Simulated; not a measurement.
# Diphenyliodonium bromide (C₁₂H₁₀BrI): single points with varied inputs

Aim: run diphenyliodonium bromide (C₁₂H₁₀BrI) under a spread of inputs, and see what each costs and gives.

Method: the settings change from run to run; program: unnamed code, Gaussian basis.

6 further runs of the same task are left out: 5 that didn't finish, 1 set aside as unsound or not needed. Runs told in other sessions of the task aren't counted.

**1. The relaxed structure**

The structure was relaxed beforehand with PBE-D4/def2-SVP. I takes a core potential in def2 sets; no spin-orbit term is included.

24 atoms, charge 0, spin multiplicity 1.

Atoms are counted from 1 here; the program's logs count them from 0.

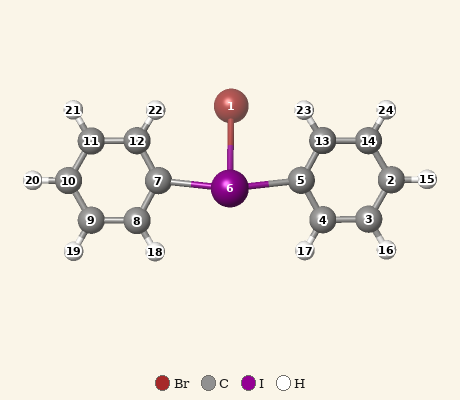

The geometry (bromine red, carbon grey, iodine purple, hydrogen white); atoms are numbered from 1 in the order of the file.

Coordinates:

```mol
C12H10BrI
  3D, bonds by distance, orders not assigned

 24 25  0  0  0  0  0  0  0  0999 V2000
   -1.8684   -1.2267    0.9947 Br  0  0
   -1.6061    4.1693    2.1359 C   0  0
   -0.9713    4.2463    0.8879 C   0  0
   -0.4409    3.0847    0.2929 C   0  0
   -0.5611    1.8789    0.9862 C   0  0
    0.5899    0.2045    0.0485 I   0  0
    0.8592   -1.7735   -0.9748 C   0  0
    1.5021   -1.6548   -2.2083 C   0  0
    1.8883   -2.8375   -2.8689 C   0  0
    1.6166   -4.0860   -2.2907 C   0  0
    0.9577   -4.1651   -1.0518 C   0  0
    0.5614   -2.9954   -0.3792 C   0  0
   -1.1946    1.7653    2.2216 C   0  0
   -1.7155    2.9355    2.8007 C   0  0
   -2.0280    5.0771    2.5931 H   0  0
   -0.8978    5.2079    0.3566 H   0  0
    0.0544    3.1374   -0.6900 H   0  0
    1.7097   -0.6708   -2.6592 H   0  0
    2.3906   -2.7714   -3.8464 H   0  0
    1.9120   -5.0080   -2.8140 H   0  0
    0.7463   -5.1454   -0.5973 H   0  0
    0.0128   -3.0316    0.5750 H   0  0
   -1.3055    0.7831    2.7056 H   0  0
   -2.2115    2.8762    3.7819 H   0  0
  1  6  8  0
  2  3  8  0
  2 14  8  0
  2 15  8  0
  3  4  8  0
  3 16  8  0
  4  5  8  0
  4 17  8  0
  5  6  8  0
  5 13  8  0
  6  7  8  0
  7  8  8  0
  7 12  8  0
  8  9  8  0
  8 18  8  0
  9 10  8  0
  9 19  8  0
 10 11  8  0
 10 20  8  0
 11 12  8  0
 11 21  8  0
 12 22  8  0
 13 14  8  0
 13 23  8  0
 14 24  8  0
M  END
```

**2. PBE/def2-mTZVP**

Set apart from the defaults: atoms shaken by 0.15 Å, D3(BJ) dispersion.

Input file in.yaml:

```yaml
crystal:
  periodic: [false, false, false]
  atoms:
    - {symbol: Br, position_ang: [-2.138054, -1.312855, 0.919000]}
    - {symbol: C, position_ang: [-1.718162, 4.224049, 2.160894]}
    - {symbol: C, position_ang: [-1.247236, 4.176997, 1.126574]}
    - {symbol: C, position_ang: [-0.498944, 2.881630, 0.604991]}
    - {symbol: C, position_ang: [-0.852782, 1.905848, 1.035772]}
    - {symbol: I, position_ang: [0.325702, 0.127544, 0.030580]}
    - {symbol: C, position_ang: [1.129890, -1.734766, -0.991745]}
    - {symbol: C, position_ang: [1.654726, -1.404563, -2.289562]}
    - {symbol: C, position_ang: [1.801652, -2.827731, -3.392329]}
    - {symbol: C, position_ang: [1.996618, -4.238454, -2.178842]}
    - {symbol: C, position_ang: [0.715330, -4.378316, -1.102717]}
    - {symbol: C, position_ang: [0.575619, -3.021455, -0.505923]}
    - {symbol: C, position_ang: [-1.313482, 1.511713, 2.255042]}
    - {symbol: C, position_ang: [-1.839949, 2.854492, 2.515258]}
    - {symbol: H, position_ang: [-2.116211, 4.871824, 2.410640]}
    - {symbol: H, position_ang: [-0.943658, 5.155451, 0.367459]}
    - {symbol: H, position_ang: [0.069327, 2.876112, -0.794326]}
    - {symbol: H, position_ang: [1.964367, -0.389371, -2.863726]}
    - {symbol: H, position_ang: [2.500723, -2.829492, -3.952575]}
    - {symbol: H, position_ang: [1.919329, -4.980353, -2.861354]}
    - {symbol: H, position_ang: [0.676506, -5.115360, -0.817888]}
    - {symbol: H, position_ang: [-0.013909, -2.976831, 0.259378]}
    - {symbol: H, position_ang: [-1.137411, 0.576085, 2.718101]}
    - {symbol: H, position_ang: [-2.332941, 2.642942, 4.081215]}
basis:
  gaussian: {orbitals: def2-mTZVP}
hamiltonian: {xc: {name: PBE}, dispersion: d3bj}
output: {forces: true}
```

Run with:

```console
$ dft run in.yaml --threads 4 --pin off --events-out ev --progress --plain --max-ram 6963MiB
```

The log of the run, shortened:

```text
Functional definition: PBE
  name "PBE"
  cite "Perdew, Burke & Ernzerhof, Phys. Rev. Lett. 77, 3865 (1996) doi:10.1103/PhysRevLett.77.3865"
  parent pbe
[...]
3327 factors; their error is unknown
[...]
mean field -90699.53013838 eV, -3333.1462542357 hartree, gradient 1.2e-5 eV, S^2 0.000000; 3 other end points of the search recorded, 0 dependent functions left out
[...]
reference -90699.53020638 eV, -3333.1462567350 hartree; 71, 71 occupied and 259, 259 virtual orbitals, 3327 factors
Total energy: -90700.42775343 eV, -3333.1792409805 hartree
Atom 0 at    -2.138054    -1.312855     0.919000 Å, force     0.065319    -0.230575     0.006992 eV/Å
Atom 1 at    -1.718162     4.224049     2.160894 Å, force     2.389726   -20.501471     8.325911 eV/Å
Atom 2 at    -1.247236     4.176997     1.126574 Å, force    14.072699     1.696739   -23.688721 eV/Å
Atom 3 at    -0.498944     2.881630     0.604991 Å, force     4.909409    20.176758   -12.534825 eV/Å
Atom 4 at    -0.852782     1.905848     1.035772 Å, force    -3.313225   -18.987812     6.351963 eV/Å
Atom 5 at     0.325702     0.127544     0.030580 Å, force     1.514687     0.066047    -0.921026 eV/Å
Atom 6 at     1.129890    -1.734766    -0.991745 Å, force    -1.253117    -1.249437    -2.258942 eV/Å
Atom 7 at     1.654726    -1.404563    -2.289562 Å, force     0.108056    -3.126615    -2.344854 eV/Å
Atom 8 at     1.801652    -2.827731    -3.392329 Å, force    -7.890018     0.100589    16.033354 eV/Å
Atom 9 at     1.996618    -4.238454    -2.178842 Å, force    -6.390405     5.220819    -0.529872 eV/Å
Atom 10 at     0.715330    -4.378316    -1.102717 Å, force     7.983177    29.256529   -11.453370 eV/Å
Atom 11 at     0.575619    -3.021455    -0.505923 Å, force     3.806908    -1.894334    -6.006389 eV/Å
Atom 12 at    -1.313482     1.511713     2.255042 Å, force    -2.408529     5.969045    -0.298081 eV/Å
Atom 13 at    -1.839949     2.854492     2.515258 Å, force    -2.032359    -5.133350    10.302034 eV/Å
Atom 14 at    -2.116211     4.871824     2.410640 Å, force   -12.108447    19.032710     9.004659 eV/Å
Atom 15 at    -0.943658     5.155451     0.367459 Å, force    -1.090252    -2.262669     1.990658 eV/Å
Atom 16 at     0.069327     2.876112    -0.794326 Å, force    -1.238696     0.234390     3.595550 eV/Å
Atom 17 at     1.964367    -0.389371    -2.863726 Å, force    -1.049237    -2.051265     1.954872 eV/Å
Atom 18 at     2.500723    -2.829492    -3.952575 Å, force     9.223144     0.445997    -8.111157 eV/Å
Atom 19 at     1.919329    -4.980353    -2.861354 Å, force     0.786751    -3.524818    -2.008034 eV/Å
Atom 20 at     0.676506    -5.115360    -0.817888 Å, force    -2.461258   -24.078402    10.036462 eV/Å
Atom 21 at    -0.013909    -2.976831     0.259378 Å, force    -3.713295     0.686933     4.828140 eV/Å
Atom 22 at    -1.137411     0.576085     2.718101 Å, force    -0.726412    -0.677527     0.985186 eV/Å
Atom 23 at    -2.332941     2.642942     4.081215 Å, force     0.815374     0.831722    -3.260509 eV/Å
Dipole moment:     0.508307     0.651354    -0.187059 e Å
```

Wall time 18 s (4 threads of Arm Neoverse V1, shared host); peak memory 0.86 GiB.

Largest force 32.417 eV/Å, dipole 4.07 D.

**3. wB97X-V/def2-mTZVPP**

Set apart from the defaults: the search for lower states set to full.

Input file in.yaml:

```yaml
crystal:
  periodic: [false, false, false]
  atoms:
    - {symbol: Br, position_ang: [-1.868429, -1.226711, 0.994662]}
    - {symbol: C, position_ang: [-1.606065, 4.169266, 2.135873]}
    - {symbol: C, position_ang: [-0.971331, 4.246253, 0.887900]}
    - {symbol: C, position_ang: [-0.440914, 3.084675, 0.292864]}
    - {symbol: C, position_ang: [-0.561115, 1.878934, 0.986174]}
    - {symbol: I, position_ang: [0.589863, 0.204494, 0.048549]}
    - {symbol: C, position_ang: [0.859161, -1.773525, -0.974829]}
    - {symbol: C, position_ang: [1.502071, -1.654769, -2.208279]}
    - {symbol: C, position_ang: [1.888251, -2.837490, -2.868853]}
    - {symbol: C, position_ang: [1.616620, -4.085968, -2.290685]}
    - {symbol: C, position_ang: [0.957719, -4.165085, -1.051753]}
    - {symbol: C, position_ang: [0.561430, -2.995375, -0.379221]}
    - {symbol: C, position_ang: [-1.194611, 1.765274, 2.221614]}
    - {symbol: C, position_ang: [-1.715492, 2.935519, 2.800677]}
    - {symbol: H, position_ang: [-2.027995, 5.077118, 2.593145]}
    - {symbol: H, position_ang: [-0.897817, 5.207866, 0.356627]}
    - {symbol: H, position_ang: [0.054366, 3.137441, -0.689971]}
    - {symbol: H, position_ang: [1.709687, -0.670828, -2.659192]}
    - {symbol: H, position_ang: [2.390572, -2.771402, -3.846435]}
    - {symbol: H, position_ang: [1.912033, -5.008026, -2.813978]}
    - {symbol: H, position_ang: [0.746284, -5.145437, -0.597310]}
    - {symbol: H, position_ang: [0.012757, -3.031560, 0.574987]}
    - {symbol: H, position_ang: [-1.305545, 0.783147, 2.705580]}
    - {symbol: H, position_ang: [-2.211502, 2.876210, 3.781875]}
basis:
  gaussian: {orbitals: def2-mTZVPP}
hamiltonian: {xc: {name: wB97X-V}}
scf: {lower_state_search: full}
output: {forces: true}
```

Launched as before.

The log of the run, shortened:

```text
Functional definition: wB97X-V
  name "wB97X-V"
  cite "Mardirossian & Head-Gordon, Phys. Chem. Chem. Phys. 16, 9904 (2014) doi:10.1039/C3CP54374A"
  cite "Becke, J. Chem. Phys. 107, 8554 (1997) doi:10.1063/1.475007"
  cite "Vydrov & Van Voorhis, J. Chem. Phys. 133, 244103 (2010) doi:10.1063/1.3521275"
[...]
      + integral(e_c_pw_opposite_spin*poly(b97_u_opposite, cos0, cos1)) + vv10(b, c)
3239 factors; integrals over basis functions are off by at most 1.1e-3 eV
728 factors; integrals over basis functions are off by at most 7.4e-6 eV
[...]
mean field -90741.91593249 eV, -3334.7039034392 hartree, gradient 5.2e-5 eV, S^2 0.000000; 0 other end points of the search recorded, 0 dependent functions left out
[...]
reference -90741.91592966 eV, -3334.7039033352 hartree; 71, 71 occupied and 279, 279 virtual orbitals, 3239 factors
Total energy: -90741.91592966 eV, -3334.7039033352 hartree
[...]
Atom 14 at    -2.027995     5.077118     2.593145 Å, force     0.201115    -0.417185    -0.209399 eV/Å
Atom 15 at    -0.897817     5.207866     0.356627 Å, force    -0.029615    -0.450987     0.256750 eV/Å
Atom 16 at     0.054366     3.137441    -0.689971 Å, force    -0.238675    -0.038858     0.457961 eV/Å
Atom 17 at     1.709687    -0.670828    -2.659192 Å, force    -0.113493    -0.456019     0.217711 eV/Å
Atom 18 at     2.390572    -2.771402    -3.846435 Å, force    -0.233928    -0.035025     0.462894 eV/Å
Atom 19 at     1.912033    -5.008026    -2.813978 Å, force    -0.129191     0.426221     0.243977 eV/Å
Atom 20 at     0.746284    -5.145437    -0.597310 Å, force     0.086387     0.462968    -0.222262 eV/Å
Atom 21 at     0.012757    -3.031560     0.574987 Å, force     0.295408    -0.008302    -0.491772 eV/Å
Atom 22 at    -1.305545     0.783147     2.705580 Å, force     0.065910     0.506563    -0.220769 eV/Å
Atom 23 at    -2.211502     2.876210     3.781875 Å, force     0.219593     0.025415    -0.471271 eV/Å
Dipole moment:     0.781222     0.483301    -0.348903 e Å
```

Run time: 65 s. Hardware: 4 threads of Arm Neoverse V1, shared host; peak memory 2.5 GiB.

Largest force 0.574 eV/Å, dipole 4.72 D.

**4. BLYP/def2-SVP**

Options: charge -1, multiplicity 2, the search for lower states set to off.

Edit in.yaml of step 3 so:

```diff
@@ -28,5 +28,7 @@
 basis:
-  gaussian: {orbitals: def2-mTZVPP}
-hamiltonian: {xc: {name: wB97X-V}}
-scf: {lower_state_search: full}
+  gaussian: {orbitals: def2-SVP}
+total_charge: -1
+magnetization: {spin_polarized: true, initial_magnetization: 1}
+hamiltonian: {xc: {name: BLYP}}
+scf: {lower_state_search: off}
 output: {forces: true}
```

Launched as before.

The log of the run, shortened:

```text
Functional definition: BLYP
  name "BLYP"
  cite "Becke, Phys. Rev. A 38, 3098 (1988) doi:10.1103/PhysRevA.38.3098"
  cite "Lee, Yang & Parr, Phys. Rev. B 37, 785 (1988) doi:10.1103/PhysRevB.37.785"
[...]
3137 factors; their error is unknown
[...]
mean field -90728.85079980 eV, -3334.2237686688 hartree, gradient 6.0e-6 eV, S^2 0.751713; 0 other end points of the search recorded, 0 dependent functions left out
[...]
reference -90728.85133920 eV, -3334.2237884914 hartree; 72, 71 occupied and 204, 205 virtual orbitals, 3137 factors
Total energy: -90728.85133920 eV, -3334.2237884914 hartree
Atom 0 at    -1.868429    -1.226711     0.994662 Å, force    -1.312981    -0.744093     0.474699 eV/Å
Atom 1 at    -1.606065     4.169266     2.135873 Å, force    -0.127564     0.284582     0.183455 eV/Å
Atom 2 at    -0.971331     4.246253     0.887900 Å, force    -0.013369     0.213186    -0.376539 eV/Å
[...]
Atom 16 at     0.054366     3.137441    -0.689971 Å, force     0.053308    -0.031868    -0.010920 eV/Å
Atom 17 at     1.709687    -0.670828    -2.659192 Å, force     0.014468     0.042272     0.033312 eV/Å
Atom 18 at     2.390572    -2.771402    -3.846435 Å, force     0.079718    -0.089671    -0.102491 eV/Å
Atom 19 at     1.912033    -5.008026    -2.813978 Å, force     0.037157    -0.051459    -0.024906 eV/Å
Atom 20 at     0.746284    -5.145437    -0.597310 Å, force     0.002049    -0.123715    -0.028162 eV/Å
Atom 21 at     0.012757    -3.031560     0.574987 Å, force     0.076830     0.039647    -0.012046 eV/Å
Atom 22 at    -1.305545     0.783147     2.705580 Å, force     0.087121     0.022739    -0.016364 eV/Å
Atom 23 at    -2.211502     2.876210     3.781875 Å, force    -0.071491     0.069940     0.078187 eV/Å
Dipole moment:     0.633943     0.362279    -0.215017 e Å
Checks for a lower state left out: stability, starts, cluster_reference, orbital_swaps, neighbouring_geometries, increment
```

Run time: 11 s. Hardware: 4 threads of Arm Neoverse V1, shared host.

Largest force 1.582 eV/Å, ⟨S²⟩ 0.752.

**5. The runs in one table**

```csv
level,charge,multiplicity,geometry,functions,energy (eV),time
PBE/def2-mTZVP,0,1,shaken,330,-90700.428,18 s
wB97X-V/def2-mTZVPP,0,1,relaxed,350,-90741.916,65 s
BLYP/def2-SVP,-1,2,relaxed,276,-90728.851,11 s
```

**6. Outcome**

| quantity | value |
| --- | --- |
| runs | 3 |
| quickest | BLYP/def2-SVP, 11 s |
| slowest | wB97X-V/def2-mTZVPP, 65 s |

The runs differ in state or geometry as well as level, so their energies can't be set against each other. wB97X-V/def2-mTZVPP took 6 times as long as BLYP/def2-SVP. The jobs differ in tasks and options as well as level. At the PBE-D4/def2-SVP geometry and in the same state, the sound runs without point charges leave forces up to 0.57 eV/Å (wB97X-V/def2-mTZVPP), against 32.4 eV/Å where the atoms were moved.
